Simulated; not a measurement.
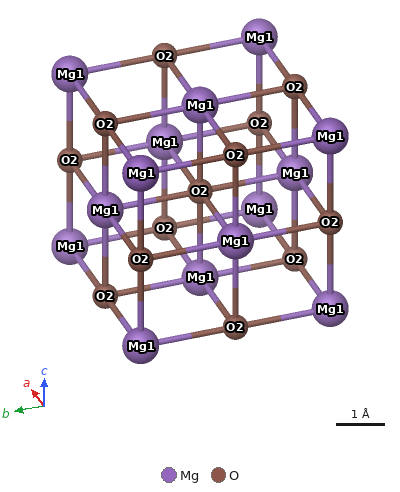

*The input geometry (ball-and-stick view of the cell 4 times as large as that of the calculation, set on its symmetry axes, seen at an oblique angle; atoms are numbered from 1 in the order of the input). An atom can appear more than once, as a periodic image.*

Near neighbours in the periodic cell (some may lie outside the picture): Mg has 6 O at 2.11 Å; O has 6 Mg at 2.11 Å.

## Run report: MgO, single-point calculation

MgO (Fm-3m, 2 atoms in the cell), computed with DFT, PBE, plane waves, PAW, no spin polarisation.

The structure derives from an entry of the Crystallography Open Database. Some settings of this run were made unusual or wrong on purpose. Figures and captions count atoms from 1; the log counts them from 0 in places.

What the program printed
```
Engine: dft, aarch64-unknown-linux-gnu
Pseudopotentials: kind: paw
Pseudopotential: Mg, paw, valence charge 10, recommended cutoff 420 eV (normal), Mg.paw
Pseudopotential: O, paw, valence charge 6, recommended cutoff 420 eV (normal), O.paw
Functional definition: PBE
  parameter kappa = 0.804
  parameter beta = 0.06672455060314922
  exchange = pbe_x(kappa = kappa, mu = beta*pi^2/3)
  correlation = pbe_c(beta = beta)
Crystal: 2 atoms, lattice volume = 18.815 Å³
Basis set: ecut = 420 eV, 339 PW (Γ), exchange–correlation on 40×40×40 points (8 copies of the dense FFT grid, shifted against one another)
Bands: 12, of which v1, the nominal top of the filled ones, is band 8 counted from 1 (7 counted from 0)
Symmetry: 48 space group operations
Space group: Fm-3m (ITA 225), of the structure as read, at distance tolerance 2.7e-5 Å
k-points: 1
Non-local potential: Mg, projectors of the file, l = 0: 3, l = 1: 2, l = 2: 1
Non-local potential: O, projectors of the file, l = 0: 2, l = 1: 2, l = 2: 1
PAW form: soft (Blöchl's): semilocal exchange-correlation on the pseudo side does not see the compensation charge
PAW one-centre angular grid: Mg, 110 points (default); XC on 64 Gauss nodes
PAW one-centre angular grid: O, 110 points (default); XC on 64 Gauss nodes
Initial density: superposition of atomic densities (neutral atoms: chi_scale 0, normalization atom), corrected by the library's trained network
Initial wavefunctions: pseudopotential atomic-orbital guess
Functional: x = pbe(κ = 0.804, μ = 0.2195149727645171), c = pbe(β = 0.06672455060314922)
SCF iter   1: F=—  HF=-2484.695193 eV  |F-HF|=—  |Δ(HF+E_count)|=         —  Δρ=1.60e-1  dr2=4.40e0  ethr=1.77e-3  ⟨swp⟩=5.0  Hψ=65  notcnv=0
preconditioner: auto → none  [insulator: Δε(μ)=4.674 eV  Ē_g=17.308 eV  σ=0.100 eV  W_gap=1.00  n_scr=8 (ndim 8)  ℏωp=24.2 eV  f_vac=0.000  D(μ)=0.00/eV (n_scr^D=0)  ε∞_Penn≈3.0]
SCF iter   2: F=—  HF=-2483.297415 eV  |F-HF|=—  |Δ(HF+E_count)|=    1.40e0  Δρ=6.86e-2  dr2=3.40e-1  ethr=1.77e-3  ⟨swp⟩=3.0  Hψ=33  notcnv=0
SCF iter   3: F=—  HF=-2483.269731 eV  |F-HF|=—  |Δ(HF+E_count)|=   2.77e-2  Δρ=2.22e-2  dr2=3.96e-2  ethr=1.77e-3  ⟨swp⟩=2.0  Hψ=19  notcnv=0
SCF iter   4: F=—  HF=-2483.297593 eV  |F-HF|=—  |Δ(HF+E_count)|=   2.79e-2  Δρ=1.07e-3  dr2=1.30e-4  ethr=2.48e-4  ⟨swp⟩=2.0  Hψ=20  notcnv=0
SCF iter   5: F=—  HF=-2483.297553 eV  |F-HF|=—  |Δ(HF+E_count)|=   3.99e-5  Δρ=3.04e-4  dr2=6.64e-6  ethr=8.11e-7  ⟨swp⟩=2.0  Hψ=19  notcnv=0
SCF iter   6: F=—  HF=-2483.297139 eV  |F-HF|=—  |Δ(HF+E_count)|=   4.14e-4  Δρ=3.27e-5  dr2=1.19e-7  ethr=4.15e-8  ⟨swp⟩=2.0  Hψ=16  notcnv=0
SCF iter   7: F=-2483.297139 eV  HF=-2483.297139 eV  |F-HF|=1.27e-9  |Δ(HF+E_count)|=   4.36e-8  Δρ=3.05e-6  dr2=3.08e-10  ethr=6.25e-10  ⟨swp⟩=4.0  Hψ=35  notcnv=0
SCF 1 converged in 7 iterations: F = -2483.297139 eV  dr2 = 3.08e-10
  greatest PAW one-centre occupation: 1.000 electrons in one spin orbital (limit 2), on the Mg atom at site 0 (counted from 0), in its partial waves of l = 1
```

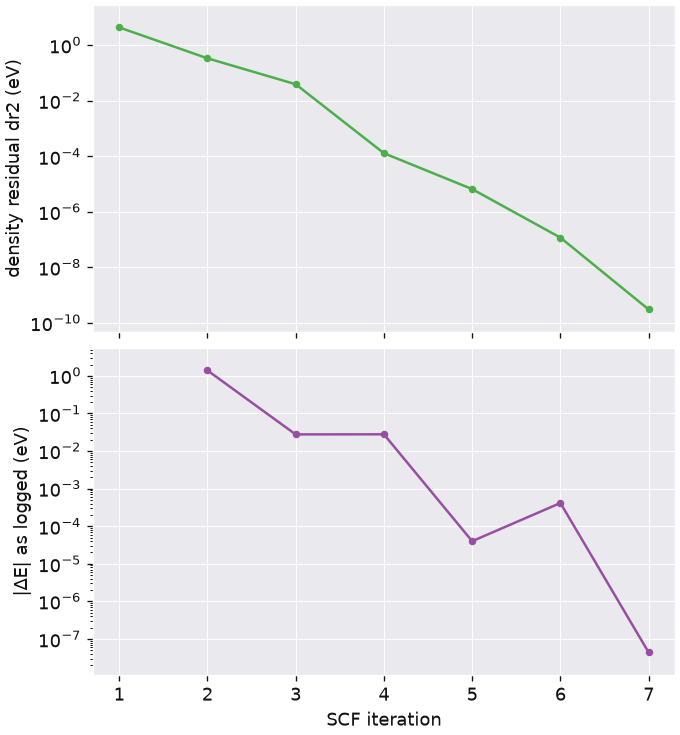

*Convergence of the self-consistent field: density residual dr2 and size of the energy change against the SCF iteration.*

The residual falls at every step.

```
SCF converged after 7 iterations
Free energy (F): -2483.297139 eV
Harris-Foulkes:  -2483.297139 eV  (|F-HF|=1.27e-9)
Internal energy: -2483.297138 eV  (E = F + TS)
E sigma→0 (E₀):  -2483.297139 eV
Entropy (-TS):   -0.000001 eV (-0.000 meV/atom)
Fermi energy:    12.856250 eV
--- Per-component energies (eV) ---
  E_band       = -267.837618
  E_kinetic    = 274.624840
  E_local      = -1627.875444  (includes V_loc(G=0)·N_el)
  E_nonlocal   = 144.115786
  E_hartree    = 571.062850
  E_xc         = -104.997557
  E_vxc        = -134.402462  (∫ρ·V_xc dr)
  E_paw        = -453.899041  (= ΣΔE_a)
  E_vpaw       = -66.429016  (= ΣTr[D̂ρ^β])
  E_aug_tail   = 0.003131  (compensation charges beyond the density's cutoff)
  E_ewald      = -1286.331702
  E_smearing   = -0.000001  (= −TS)
  E_closure    = 0.000000  (closes the sum)
  Σ components = -2483.297139   (vs F -2483.297139, Δ=0.00e0)
--- Forces (eV/Å), atoms counted from 1 ---
  atom   1  Mg    -0.00000000    -0.00000000     0.00000000
  atom   2  O     -0.00000000    -0.00000000    -0.00000000
  max |Σ_I F_I| component: 4.33e-23 eV/Å
--- Stress (GPa, compression-positive) ---
       74.842490       0.000000      -0.000000
        0.000000      74.842490       0.000000
       -0.000000       0.000000      74.842490
  P = ⅓ Tr σ = 74.8425 GPa (748.425 kbar)
```

This output came from the following input.

The input
```yaml
crystal:
  lattice:
    - [0.0, 2.111, 2.111]
    - [2.111, 0.0, 2.111]
    - [2.111, 2.111, 0.0]
  atoms:
    - { symbol: Mg, position: [0.0, 0.0, 0.0] }
    - { symbol: O, position: [0.5, 0.5, 0.5] }
hamiltonian:
  xc: pbe
  pseudopotentials: { kind: paw }
basis:
  ecutwfc: 420
kpoints:
  mp_grid: { grid: [1, 1, 1] }
scf:
  occupations: { method: fermi_dirac, width: 0.1 }
  lower_state_search: "off"
  algorithm: density_mixing
  max_iter: 50
  mixing: {}
output:
  forces: true
  stress: true
```

Launched with:
```bash
dft run input.yaml --threads 2 --pin off --max-ram 5120MiB --backend cpu --events-out ev --progress --plain --runs-dir out
```

Outcome

| quantity | value |
| --- | --- |
| outcome | converged |
| space group (tolerance 0.01 Å) | Fm-3m (225) |
| electrons treated | 16 |
| free energy | −2483.2971 eV |
| Fermi energy | 12.856 eV |
| pressure | 74.84 GPa |
| largest force (length of the vector) | under 0.001 eV/Å |
| hardware | 2 threads of Arm Neoverse V1, 24 GiB of memory available, shared host |
| wall time | 0.8 s (CPU time 0.92 s) |
| peak memory | 0.23 GiB |

What went wrong

Some settings of this run were drawn to be unusual or wrong. It converged; results that depend on the unusual settings are not reference values.
